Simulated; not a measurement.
# A series of single points on YbSb2

System: YbSb2 (Cmcm, 6 atoms in the cell).
Method: Kohn-Sham DFT of a periodic cell, PBEsol, built-in PAW, spin-polarised.

The 5 runs differ only in the geometry, by an even scaling of the cell at fixed fractional positions. The structure derives from a Materials Project entry.

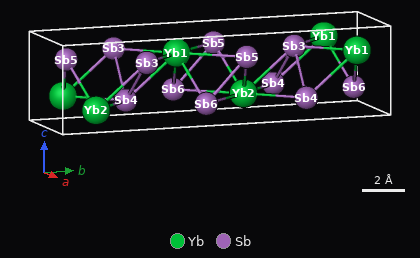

Figure 1. The structure of run 3 (ball-and-stick view of the cell 2 times as large as that of the calculation, set on its symmetry axes, seen slightly off an axis; atoms are numbered from 1 in the order of the input).

## Input of run 3
```yaml
crystal:
  lattice:
    - [2.298246, -8.43838, 0.0]
    - [2.298246, 8.43838, 0.0]
    - [0.0, 0.0, 4.34302]
  atoms:
    - { symbol: Yb, position: [0.102224, 0.897776, 0.75], spin: 1.0 }
    - { symbol: Yb, position: [0.897776, 0.102224, 0.25], spin: 1.0 }
    - { symbol: Sb, position: [0.743291, 0.256709, 0.75] }
    - { symbol: Sb, position: [0.256709, 0.743291, 0.25] }
    - { symbol: Sb, position: [0.43828, 0.56172, 0.75] }
    - { symbol: Sb, position: [0.56172, 0.43828, 0.25] }
hamiltonian:
  xc: pbesol
  pseudopotentials: { kind: paw }
magnetization:
  spin_polarized: true
kpoints:
  mp_grid: { grid: [6, 6, 6] }
scf:
  occupations: { method: fermi_dirac, width: 0.05 }
output:
  forces: true
  stress: true
  eigenvalues: true
```

Command:
```bash
dft run input.yaml --threads 2 --pin off --max-ram 5632MiB --backend cpu --events-out ev --progress --plain --runs-dir out
```

Run 2 differs from it as follows:
```diff
-    - [2.298246, -8.43838, 0.0]
-    - [2.298246, 8.43838, 0.0]
-    - [0.0, 0.0, 4.34302]
+    - [2.2828210654, -8.3817448707, 0.0]
+    - [2.2828210654, 8.3817448707, 0.0]
+    - [0.0, 0.0, 4.3138713365]
```

## Results, with one run withheld

| run | volume per atom (Å³) | free energy per atom, from the lowest run given (meV) | pressure (GPa) |
| --- | --- | --- | --- |
| 1 | 26.952 | 0.00 | −2.18 |
| 2 | 27.514 | ? | ? |
| 3 | 28.075 | 21.84 | −3.98 |
| 4 | 29.198 | 54.90 | −5.40 |
| 5 | 29.760 | 74.88 | −6.00 |

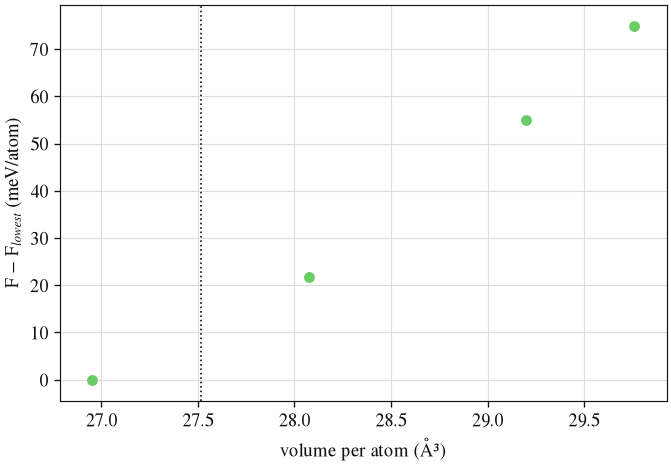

Figure 2. Free energy per atom of the runs given; the dotted line marks run 2.

What should run 2 give?

A quadratic polynomial in V^(−2/3) (the Birch–Murnaghan form), fitted to the 4 runs given, misses them by at most 0.03 meV per atom. With x = V^(−2/3) − 0.10727 Å⁻², it reads F = 32.125 − 11179 x + 7.7832e+05 x² (meV per atom). At run 2 it gives 9.39 meV per atom, and the run itself gives 9.35. The slope of the fit gives a pressure −dF/dV of −3.14 GPa there, and the run prints −3.13 GPa. The fit has no minimum inside this range.

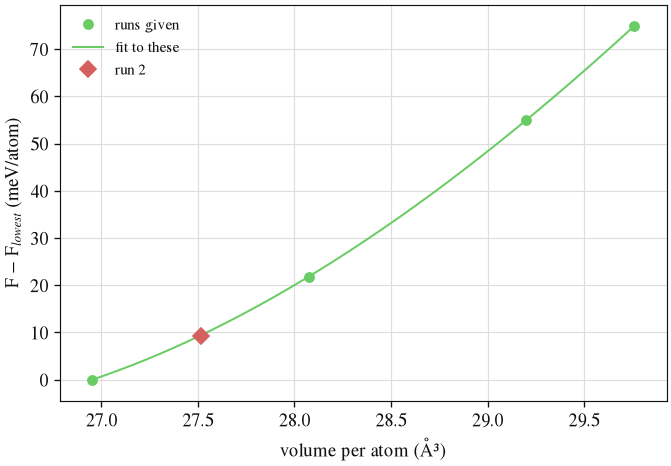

Figure 3. The fit and the withheld run.

## Output, shortened to warnings, some set-up lines, iterations and results (run 2)
```
Warning: where an SCF of this run starts from atoms to list the orders of its open shells, Yb (sites 0, 1, from 0) starts with 0.44 μB on its 4f shell and 0.44 μB on its 5d shell, in the place of the 1.00 μB that the deck gives it: its open shells can hold no more by Hund's first rule. To start from spheres of the given moment, type scf.initial_density.shell_occupations: []
WARN: the starting moments were not kept: the SCF closed with an absolute magnetisation of 3.0e-6 μB, where they sum to 2 μB in size (2 sites). That is at most 0.1 of that sum. Measured as dr2_m measures the in/out step, that magnetisation stands 2.8e-13 eV from none, at or under the dr2_threshold of 1.0e-7 eV: it is no larger than a step whose dr2_m would equal this threshold. The system may …
Basis set: ecut = 420 eV, 3229 PW (Γ), exchange–correlation on 120×120×60 points (8 copies of the dense FFT grid, shifted against one another)
Symmetry: 8 space group operations
k-points: 52 of 216
Initial density: superposition of atomic densities (chi_scale 0.1, normalization cell)
[...]
SCF iter   1: F=—  HF=-52989.467472 eV  |F-HF|=—  |Δ(HF+E_count)|=         —  Δρ=2.54e-2 (↑2.54e-2 ↓1.73e-2)  dr2=4.95e-1  dr2_m=5.95e-1  M=0.267 μB ∫|m|=0.317 μB  β_m=0.30  …
SCF iter   2: F=—  HF=-52989.395796 eV  |F-HF|=—  |Δ(HF+E_count)|=   7.17e-2  Δρ=1.75e-2 (↑1.75e-2 ↓1.55e-2)  dr2=2.60e-1  dr2_m=3.55e-1  M=0.193 μB ∫|m|=0.239 μB  β_m=0.65  …
SCF iter   3: F=—  HF=-52989.850901 eV  |F-HF|=—  |Δ(HF+E_count)|=   4.55e-1  Δρ=1.04e-2 (↑1.04e-2 ↓6.23e-3)  dr2=3.55e-1  dr2_m=7.68e-3  M=0.020 μB ∫|m|=0.036 μB  β_m=0.48  …
SCF iter   4: F=—  HF=-52989.441774 eV  |F-HF|=—  |Δ(HF+E_count)|=   4.09e-1  Δρ=3.24e-3 (↑3.24e-3 ↓2.28e-3)  dr2=3.84e-2  dr2_m=6.19e-4  M=-0.007 μB ∫|m|=0.010 μB  β_m=0.74  …
SCF iter   5: F=—  HF=-52989.463387 eV  |F-HF|=—  |Δ(HF+E_count)|=   2.16e-2  Δρ=1.59e-3 (↑7.96e-4 ↓1.59e-3)  dr2=1.30e-2  dr2_m=3.10e-4  M=0.002 μB ∫|m|=0.007 μB  β_m=0.87  …
SCF iter   6: F=—  HF=-52989.480389 eV  |F-HF|=—  |Δ(HF+E_count)|=   1.70e-2  Δρ=1.21e-3 (↑1.21e-3 ↓9.02e-4)  dr2=1.05e-2  dr2_m=3.81e-5  M=-0.001 μB ∫|m|=0.001 μB  β_m=0.86  …
SCF iter   7: F=—  HF=-52989.480651 eV  |F-HF|=—  |Δ(HF+E_count)|=   2.62e-4  Δρ=1.89e-4 (↑1.58e-4 ↓1.89e-4)  dr2=3.68e-4  dr2_m=1.23e-5  M=0.001 μB ∫|m|=0.001 μB  β_m=0.93  …
SCF iter   8: F=—  HF=-52989.480562 eV  |F-HF|=—  |Δ(HF+E_count)|=   8.93e-5  Δρ=1.23e-4 (↑8.91e-5 ↓1.23e-4)  dr2=6.97e-5  dr2_m=6.17e-7  M=-0.000 μB ∫|m|=0.000 μB  β_m=0.96  …
SCF iter   9: F=—  HF=-52989.480586 eV  |F-HF|=—  |Δ(HF+E_count)|=   2.38e-5  Δρ=4.04e-5 (↑4.04e-5 ↓3.89e-5)  dr2=1.12e-5  dr2_m=5.01e-9  M=-0.000 μB ∫|m|=0.000 μB  β_m=0.98  …
SCF iter  10: F=—  HF=-52989.480597 eV  |F-HF|=—  |Δ(HF+E_count)|=   1.15e-5  Δρ=6.47e-6 (↑6.47e-6 ↓5.84e-6)  dr2=4.07e-7  dr2_m=1.86e-9  M=-0.000 μB ∫|m|=0.000 μB  β_m=0.99  …
SCF iter  11: F=—  HF=-52989.480597 eV  |F-HF|=—  |Δ(HF+E_count)|=   4.65e-7  Δρ=5.58e-6 (↑4.92e-6 ↓5.58e-6)  dr2=2.19e-7  dr2_m=2.31e-10  M=0.000 μB ∫|m|=0.000 μB  β_m=0.97  …
SCF iter  12: F=—  HF=-52989.480597 eV  |F-HF|=—  |Δ(HF+E_count)|=   2.46e-7  Δρ=1.27e-6 (↑1.27e-6 ↓1.24e-6)  dr2=1.09e-8  dr2_m=3.59e-12  M=-0.000 μB ∫|m|=0.000 μB  β_m=0.87 …
SCF iter  13: F=-52989.480597 eV  HF=-52989.480597 eV  |F-HF|=1.07e-7  |Δ(HF+E_count)|=   1.03e-8  Δρ=3.76e-6 (↑3.76e-6 ↓3.71e-6)  dr2=9.78e-8  dr2_m=2.12e-12  M=-0.000 μB …
SCF 1 converged in 13 iterations: F = -52989.480597 eV  dr2 = 9.78e-8
WARN: the starting moments were not kept: the SCF closed with an absolute magnetisation of 3.0e-6 μB, where they sum to 2 μB in size (2 sites). That is at most 0.1 of that sum. Measured as dr2_m measures the in/out step, that magnetisation stands 2.8e-13 eV from none, at or under the dr2_threshold …
SCF converged after 13 iterations
Magnetization: -0.0000 μB (54.0000 up, 54.0000 down)
Absolute magnetization: 0.0000 μB (∫|ρ↑−ρ↓|, with the PAW one-centre terms)
Spin contamination: 0.0000 ħ² per cell (⟨S²⟩ above its minimum at these occupations)
Per-site moments (μB) at R_I (Å): [(-2.8083925989649335e-7, 1.3254459297872434), (-2.808392600568459e-7, 1.3254459297872434), (2.0375786591460807e-7, 1.2988339312835047), (2.0375786623336034e-7, 1.2988339312835047), (2.524706926760728e-7, 1.2329757213872807), (2.5247069285856335e-7, …
Free energy (F): -52989.480597 eV
Harris-Foulkes:  -52989.480597 eV  (|F-HF|=1.07e-7)
Internal energy: -52989.454255 eV  (E = F + TS)
E sigma→0 (E₀):  -52989.467426 eV
Entropy (-TS):   -0.026342 eV (-4.390 meV/atom)
Fermi energy:    12.169795 eV
--- Per-component energies (eV) ---
  E_band       = -467.232430
  E_kinetic    = 1544.915373
  E_local      = -18087.476996  (includes V_loc(G=0)·N_el)
  E_nonlocal   = 2560.230156
[...]
```

The program warns: some starting moments were not kept.
